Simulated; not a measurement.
Single-point calculation, with input and output: CH2F2Si

CH2F2Si, computed with RKS CAM-B3LYP-D4/def2-TZVPP.

The geometry comes from this level: PBE0-D4/def2-TZVP.

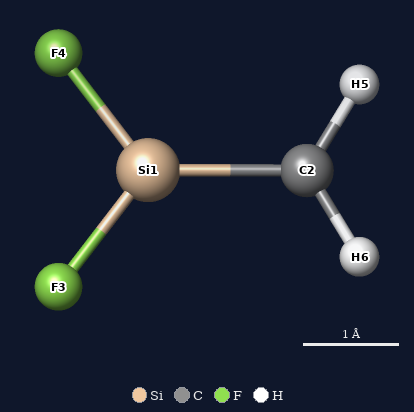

Figure 1. The input geometry (ball-and-stick view, seen at a tilt; atoms are numbered from 1 in the order of the input). Bond lengths as drawn: C–H 1.08 Å, C–Si 1.67 Å and F–Si 1.57 Å.

### The input
```yaml
crystal:
  periodic: [false, false, false]
  atoms:
    - {symbol: Si, position_ang: [-0.457575, 0.550992, 0.196986]}
    - {symbol: C, position_ang: [0.361511, 0.769014, -1.245122]}
    - {symbol: F, position_ang: [0.023885, 0.988477, 1.630579]}
    - {symbol: F, position_ang: [-1.862699, -0.132281, 0.389705]}
    - {symbol: H, position_ang: [-0.063794, 0.427675, -2.178556]}
    - {symbol: H, position_ang: [1.327414, 1.254194, -1.263362]}
basis:
  gaussian: {orbitals: def2-TZVPP}
hamiltonian: {xc: {name: CAM-B3LYP}, dispersion: d4}
```

Machine: 2 threads of AMD EPYC, 15 GiB of memory available, shared host.

Run as:
```bash
dft run in.yaml --threads 2 --pin off --events-out ev --progress --plain --max-ram 4352MiB
```

### Output
```
Functional definition: CAM-B3LYP
  name "CAM-B3LYP"
  cite "Yanai, Tew & Handy, Chem. Phys. Lett. 393, 51 (2004) doi:10.1016/j.cplett.2004.06.011"
  cite "Iikura, Tsuneda, Yanai & Hirao, J. Chem. Phys. 115, 3540 (2001) doi:10.1063/1.1383587"
  cite "Becke, Phys. Rev. A 38, 3098 (1988) doi:10.1103/PhysRevA.38.3098"
  cite "Lee, Yang & Parr, Phys. Rev. B 37, 785 (1988) doi:10.1103/PhysRevB.37.785"
  cite "Vosko, Wilk & Nusair, Can. J. Phys. 58, 1200 (1980) doi:10.1139/p80-159"
  parameter alpha = 0.19
  parameter beta = 0.46
  parameter omega = 0.33/bohr
  parameter ac = 0.81
  # Exact exchange under (alpha + beta erf(omega r))/r, Becke's under what is left of 1/r.
  exchange = (1 - alpha - beta)*b88_x + beta*b88_x_sr(omega) + alpha*exact_x + beta*exact_x_lr(omega)
  correlation = (1 - ac)*vwn5_c + ac*lyp_c
901 factors; their error is unknown
198 factors; integrals over basis functions are off by at most 1.2e-5 eV
mean field evaluation 1: about -14376.3204 eV, gradient 6.4e1 eV
mean field evaluation 2: about -14373.0854 eV, gradient 7.3e1 eV
mean field evaluation 4: about -14384.2625 eV, gradient 2.4e0 eV
mean field evaluation 8: about -14384.2767 eV, gradient 4.0e-2 eV
mean field evaluation 16: about -14384.2987 eV, gradient 6.7e-5 eV
mean field -14384.29866960 eV, -528.6132260799 hartree, gradient 6.7e-5 eV, S^2 0.000000; 0 other end points of the search recorded, 0 dependent functions left out
reference -14384.29877627 eV, -528.6132300001 hartree; 20, 20 occupied and 143, 143 virtual orbitals, 901 factors
Total energy: -14384.38213922 eV, -528.6162935319 hartree
```

### Summary

| quantity | value |
| --- | --- |
| outcome | converged |
| total energy | −14384.3821 eV |
| mean-field energy | −14384.2988 eV |
| dispersion energy | −0.0834 eV |
| SCF solution under orbital rotations | stable |
| wall time | 1.2 s (CPU time 2 s) |
| peak memory | 0.41 GiB |
